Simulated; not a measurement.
# FH3OSiZn: a spread of methods and bases

How do the results and run time of FH3OSiZn respond when the settings are drawn wide?

Method: the settings change from run to run; program: unnamed code, Gaussian basis.

### 1 The molecule

The geometry comes from an earlier relaxation with PBE0-D4 in a triple-zeta def2 set; it is a stationary point, not always the lowest conformer.

7 atoms, charge 0, spin multiplicity 1.

Atoms are counted from 1 here; the program's logs count them from 0.

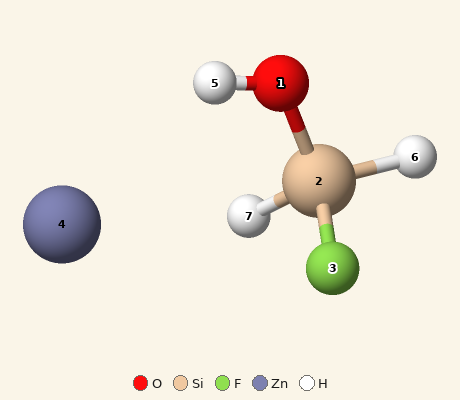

The structure; oxygen red, silicon light orange, fluorine green, zinc blue, hydrogen white; atoms are numbered from 1 in the order of the file.

### 2 BHLYP/x2c-TZVPPall

This run has a grid of angular degree 47, D3(BJ) with three-body dispersion, high accuracy.

in.yaml reads:

```yaml
crystal:
  periodic: [false, false, false]
  atoms:
    - {symbol: O, position_ang: [-0.872254, 0.307764, 0.886708]}
    - {symbol: Si, position_ang: [0.685325, 0.224027, 0.415830]}
    - {symbol: F, position_ang: [1.119498, -1.288447, 0.139182]}
    - {symbol: Zn, position_ang: [-1.729882, -1.125640, -2.406599]}
    - {symbol: H, position_ang: [-1.551088, 0.129455, 0.230679]}
    - {symbol: H, position_ang: [1.489331, 0.733193, 1.542375]}
    - {symbol: H, position_ang: [0.920270, 0.951649, -0.853874]}
basis:
  gaussian: {orbitals: x2c-TZVPPall, final_grid: {core_spheres: 20, valence_spheres: 16, degree: 47}}
hamiltonian: {xc: {name: BHLYP}, dispersion: d3bjatm}
accuracy: high
output: {forces: true}
```

Started as:

```console
> dft run in.yaml --threads 4 --pin off --events-out ev --progress --plain --max-ram 10444MiB
```

Output:

```text
Functional definition: BHLYP
  name "BHLYP"
  cite "Becke, J. Chem. Phys. 98, 1372 (1993) doi:10.1063/1.464304"
  cite "Becke, Phys. Rev. A 38, 3098 (1988) doi:10.1103/PhysRevA.38.3098"
  cite "Lee, Yang & Parr, Phys. Rev. B 37, 785 (1988) doi:10.1103/PhysRevB.37.785"
  parameter a = 0.5
  exchange = (1 - a)*b88_x + a*exact_x
  correlation = lyp_c
3445 factors; integrals over basis functions are off by at most 3.9e-8 eV
mean field evaluation 1: about -61577.6882 eV, gradient 5.4e1 eV
mean field evaluation 2: about -61575.5020 eV, gradient 6.7e1 eV
mean field evaluation 4: about -61582.0292 eV, gradient 3.1e0 eV
mean field evaluation 8: about -61582.1203 eV, gradient 2.8e-1 eV
mean field evaluation 16: about -61582.1204 eV, gradient 2.0e-5 eV
mean field -61582.12039889 eV, -2263.1011827989 hartree, gradient 3.2e-8 eV, S^2 0.000000; 0 other end points of the search recorded, 0 dependent functions left out
the calculation of the forces begins
reference -61582.12042664 eV, -2263.1011838187 hartree; 32, 32 occupied and 178, 178 virtual orbitals, 3445 factors
Total energy: -61582.31183774 eV, -2263.1082180468 hartree
Relativity: scalar
Atom 0 at    -0.872254     0.307764     0.886708 Å, force    -0.000746    -0.162123    -0.611441 eV/Å
Atom 1 at     0.685325     0.224027     0.415830 Å, force    -0.002825    -0.113293     0.054648 eV/Å
Atom 2 at     1.119498    -1.288447     0.139182 Å, force    -0.160700     0.454087     0.082734 eV/Å
Atom 3 at    -1.729882    -1.125640    -2.406599 Å, force     0.001081    -0.002891    -0.005211 eV/Å
Atom 4 at    -1.551088     0.129455     0.230679 Å, force     0.386366     0.109768     0.445335 eV/Å
Atom 5 at     1.489331     0.733193     1.542375 Å, force    -0.161063    -0.116487    -0.256481 eV/Å
Atom 6 at     0.920270     0.951649    -0.853874 Å, force    -0.062113    -0.169061     0.290416 eV/Å
Dipole moment:    -0.171287     0.133611    -0.296358 e Å
```

It took 6 s on 4 threads of Intel Xeon 6975P-C, shared host; peak memory 1.1 GiB.

Largest force 0.633 eV/Å, dipole 1.76 D.

### 3 RPA/def2-TZVPP

in.yaml: that of step 2 with these lines changed.

```diff
@@ -11,5 +11,4 @@
 basis:
-  gaussian: {orbitals: x2c-TZVPPall, final_grid: {core_spheres: 20, valence_spheres: 16, degree: 47}}
-hamiltonian: {xc: {name: BHLYP}, dispersion: d3bjatm}
-accuracy: high
-output: {forces: true}
+  gaussian: {orbitals: def2-TZVPP}
+hamiltonian: {xc: {name: HF}}
+correlation: {method: rpa}
```

The command is unchanged.

Output:

```text
Functional definition: HF
  name "HF"
  cite "Fock, Z. Phys. 61, 126 (1930) doi:10.1007/BF01340294"
  parent pbe
  exchange = exact_x
  correlation = 0
1332 factors; integrals over basis functions are off by at most 1.0e-3 eV
mean field evaluation 1: about -61031.8069 eV, gradient 4.2e1 eV
mean field evaluation 2: about -61031.9637 eV, gradient 4.2e1 eV
mean field evaluation 4: about -61035.0606 eV, gradient 2.4e0 eV
mean field evaluation 8: about -61035.0971 eV, gradient 3.8e-1 eV
mean field -61035.09731546 eV, -2242.9984552683 hartree, gradient 2.9e-6 eV, S^2 0.000000; 0 other end points of the search recorded, 0 dependent functions left out
12 core orbitals not correlated, not the lowest: weight in the atoms' cores, before any rotation towards them, 1.000 or more for the frozen orbitals, at most 0.000 for the correlated occupied ones
reference -61035.09731546 eV, -2242.9984552683 hartree; 20, 20 occupied and 178, 178 virtual orbitals, 1332 factors
Total energy: -61077.38606616 eV, -2244.5525381921 hartree
```

Wall time 2.3 s (4 threads of Intel Xeon 6975P-C, shared host); peak memory 0.48 GiB.

### 4 BLYP/def2-mTZVP

This run has the search for lower states set to off.

in.yaml: that of step 3 with these lines changed.

```diff
@@ -11,4 +11,5 @@
 basis:
-  gaussian: {orbitals: def2-TZVPP}
-hamiltonian: {xc: {name: HF}}
-correlation: {method: rpa}
+  gaussian: {orbitals: def2-mTZVP}
+hamiltonian: {xc: {name: BLYP}}
+scf: {lower_state_search: off}
+output: {forces: true}
```

Same command.

Output:

```text
Functional definition: BLYP
  name "BLYP"
  cite "Becke, Phys. Rev. A 38, 3098 (1988) doi:10.1103/PhysRevA.38.3098"
  cite "Lee, Yang & Parr, Phys. Rev. B 37, 785 (1988) doi:10.1103/PhysRevB.37.785"
  parameter beta = 0.0042
  parameter a = 0.04918
  parameter b = 0.132
  parameter c = 0.2533
  parameter d = 0.349
  exchange = b88_x(beta = beta)
  correlation = lyp_c(a = a, b = b, c = c, d = d)
these checks for a lower state are left out or cut short: stability, starts, cluster_reference, orbital_swaps, neighbouring_geometries, increment
1019 factors; their error is unknown
mean field evaluation 1: about -61107.9106 eV, gradient 8.0e1 eV
mean field evaluation 2: about -61045.0276 eV, gradient 1.9e2 eV
mean field evaluation 4: about -61115.8716 eV, gradient 2.6e1 eV
mean field evaluation 8: about -61116.7758 eV, gradient 1.2e-1 eV
mean field evaluation 16: about -61116.7611 eV, gradient 5.0e-5 eV
mean field -61116.76107316 eV, -2245.9995430103 hartree, gradient 2.3e-6 eV, S^2 0.000000; 0 other end points of the search recorded, 0 dependent functions left out
the calculation of the forces begins
reference -61116.76141881 eV, -2245.9995557125 hartree; 32, 32 occupied and 75, 75 virtual orbitals, 1019 factors
Total energy: -61116.76141881 eV, -2245.9995557125 hartree
Atom 0 at    -0.872254     0.307764     0.886708 Å, force    -0.358937     0.224652     0.801673 eV/Å
Atom 1 at     0.685325     0.224027     0.415830 Å, force     0.553662     0.891634    -0.077052 eV/Å
Atom 2 at     1.119498    -1.288447     0.139182 Å, force     0.364183    -1.083915    -0.186360 eV/Å
Atom 3 at    -1.729882    -1.125640    -2.406599 Å, force    -0.045525    -0.014018    -0.035144 eV/Å
Atom 4 at    -1.551088     0.129455     0.230679 Å, force    -0.585845    -0.138976    -0.516811 eV/Å
Atom 5 at     1.489331     0.733193     1.542375 Å, force     0.034726     0.050312     0.077459 eV/Å
Atom 6 at     0.920270     0.951649    -0.853874 Å, force     0.037737     0.070311    -0.063764 eV/Å
Dipole moment:    -0.192838     0.125729    -0.292582 e Å
Checks for a lower state left out: stability, starts, cluster_reference, orbital_swaps, neighbouring_geometries, increment
```

Run time: 0.4 s. Hardware: 4 threads of Intel Xeon 6975P-C, shared host.

Largest force 1.159 eV/Å, dipole 1.79 D.

### 5 r2SCAN50/def2-SVP

This run has D4 dispersion, the search for lower states set to light.

in.yaml: that of step 4 with these lines changed.

```diff
@@ -11,5 +11,5 @@
 basis:
-  gaussian: {orbitals: def2-mTZVP}
-hamiltonian: {xc: {name: BLYP}}
-scf: {lower_state_search: off}
+  gaussian: {orbitals: def2-SVP}
+hamiltonian: {xc: {name: r2SCAN50}, dispersion: d4}
+scf: {lower_state_search: light}
 output: {forces: true}
```

The command is unchanged.

Output:

```text
Functional definition: r2SCAN50
  name "r2SCAN50"
  cite "Bursch, Neugebauer, Ehlert & Grimme, J. Chem. Phys. 156, 134105 (2022) doi:10.1063/5.0086040"
  cite "Furness, Kaplan, Ning, Perdew & Sun, J. Phys. Chem. Lett. 11, 8208 (2020) doi:10.1021/acs.jpclett.0c02405"
  cite "Furness, Kaplan, Ning, Perdew & Sun, J. Phys. Chem. Lett. 11, 9248 (2020) doi:10.1021/acs.jpclett.0c03077"
  parent r2scan
  parameter a = 0.5
  parameter k0 = 0.174
  parameter k1 = 0.065
  parameter a1 = 4.9479
  exchange = (1 - a)*r2scan_x(k0 = k0, k1 = k1, a1 = a1) + a*exact_x
  correlation = r2scan_c
873 factors; integrals over basis functions are off by at most 1.0e-3 eV
mean field evaluation 1: about -61089.4641 eV, gradient 4.4e1 eV
mean field evaluation 2: about -61089.0442 eV, gradient 4.7e1 eV
mean field evaluation 4: about -61092.6717 eV, gradient 1.9e0 eV
mean field evaluation 8: about -61092.7688 eV, gradient 3.0e-2 eV
mean field evaluation 16: about -61092.7689 eV, gradient 2.5e-5 eV
mean field -61092.76885035 eV, -2245.1178450842 hartree, gradient 2.5e-5 eV, S^2 0.000000; 0 other end points of the search recorded, 0 dependent functions left out
the calculation of the forces begins
reference -61092.76885855 eV, -2245.1178453857 hartree; 32, 32 occupied and 60, 60 virtual orbitals, 873 factors
Total energy: -61092.81801725 eV, -2245.1196519347 hartree
Atom 0 at    -0.872254     0.307764     0.886708 Å, force    -0.378911    -0.117169    -0.396030 eV/Å
Atom 1 at     0.685325     0.224027     0.415830 Å, force     0.100877     0.500612     0.140143 eV/Å
Atom 2 at     1.119498    -1.288447     0.139182 Å, force     0.058924    -0.340344    -0.066708 eV/Å
Atom 3 at    -1.729882    -1.125640    -2.406599 Å, force    -0.003843     0.000909    -0.001465 eV/Å
Atom 4 at    -1.551088     0.129455     0.230679 Å, force     0.307948     0.075893     0.345583 eV/Å
Atom 5 at     1.489331     0.733193     1.542375 Å, force    -0.058170    -0.050195    -0.150881 eV/Å
Atom 6 at     0.920270     0.951649    -0.853874 Å, force    -0.026825    -0.069706     0.129358 eV/Å
Dipole moment:    -0.199924     0.134671    -0.333553 e Å
```

Wall time 1.4 s (4 threads of Intel Xeon 6975P-C, shared host).

Largest force 0.560 eV/Å, dipole 1.98 D.

### 6 BHLYP/cc-pVTZ-DK

This run has atoms shaken by 0.03 Å, D3(BJ) with three-body dispersion, the search for lower states set to light.

in.yaml reads:

```yaml
crystal:
  periodic: [false, false, false]
  atoms:
    - {symbol: O, position_ang: [-0.850907, 0.249347, 0.879542]}
    - {symbol: Si, position_ang: [0.650961, 0.189616, 0.369848]}
    - {symbol: F, position_ang: [1.032380, -1.268469, 0.150202]}
    - {symbol: Zn, position_ang: [-1.749748, -1.155191, -2.418323]}
    - {symbol: H, position_ang: [-1.552171, 0.094846, 0.278362]}
    - {symbol: H, position_ang: [1.482345, 0.721321, 1.528428]}
    - {symbol: H, position_ang: [0.941611, 0.947886, -0.859125]}
basis:
  gaussian: {orbitals: cc-pVTZ-DK}
hamiltonian: {xc: {name: BHLYP}, dispersion: d3bjatm}
scf: {lower_state_search: light}
output: {forces: true}
```

Same command.

Output:

```text
Functional definition: BHLYP
  name "BHLYP"
  cite "Becke, J. Chem. Phys. 98, 1372 (1993) doi:10.1063/1.464304"
  cite "Becke, Phys. Rev. A 38, 3098 (1988) doi:10.1103/PhysRevA.38.3098"
  cite "Lee, Yang & Parr, Phys. Rev. B 37, 785 (1988) doi:10.1103/PhysRevB.37.785"
  parameter a = 0.5
  exchange = (1 - a)*b88_x + a*exact_x
  correlation = lyp_c
1551 factors; their error is unknown
mean field evaluation 1: about -61577.4314 eV, gradient 5.4e1 eV
mean field evaluation 2: about -61575.8582 eV, gradient 6.3e1 eV
mean field evaluation 4: about -61581.5687 eV, gradient 3.1e0 eV
mean field evaluation 8: about -61581.5742 eV, gradient 3.1e-2 eV
mean field evaluation 16: about -61582.0378 eV, gradient 1.7e-5 eV
mean field -61582.03784334 eV, -2263.0981489383 hartree, gradient 1.7e-5 eV, S^2 0.000000; 0 other end points of the search recorded, 0 dependent functions left out
the calculation of the forces begins
reference -61582.03802053 eV, -2263.0981554500 hartree; 32, 32 occupied and 172, 172 virtual orbitals, 1551 factors
Total energy: -61582.23101619 eV, -2263.1052479094 hartree
Relativity: scalar
Atom 0 at    -0.850907     0.249347     0.879542 Å, force    -0.907141     0.378336     0.578301 eV/Å
Atom 1 at     0.650961     0.189616     0.369848 Å, force     1.355556     2.994241     1.294849 eV/Å
Atom 2 at     1.032380    -1.268469     0.150202 Å, force     0.869537    -2.811943    -0.675524 eV/Å
Atom 3 at    -1.749748    -1.155191    -2.418323 Å, force     0.002472    -0.000733    -0.001870 eV/Å
Atom 4 at    -1.552171     0.094846     0.278362 Å, force    -0.655077    -0.123352    -0.391582 eV/Å
Atom 5 at     1.482345     0.721321     1.528428 Å, force    -0.472341    -0.308249    -0.772344 eV/Å
Atom 6 at     0.941611     0.947886    -0.859125 Å, force    -0.193006    -0.128299    -0.031831 eV/Å
Dipole moment:    -0.218500     0.063000    -0.344412 e Å
```

It took 2.2 s on 4 threads of Intel Xeon 6975P-C, shared host; peak memory 0.62 GiB.

Largest force 3.533 eV/Å, dipole 1.98 D.

(Part 1 of 2 ends here.)
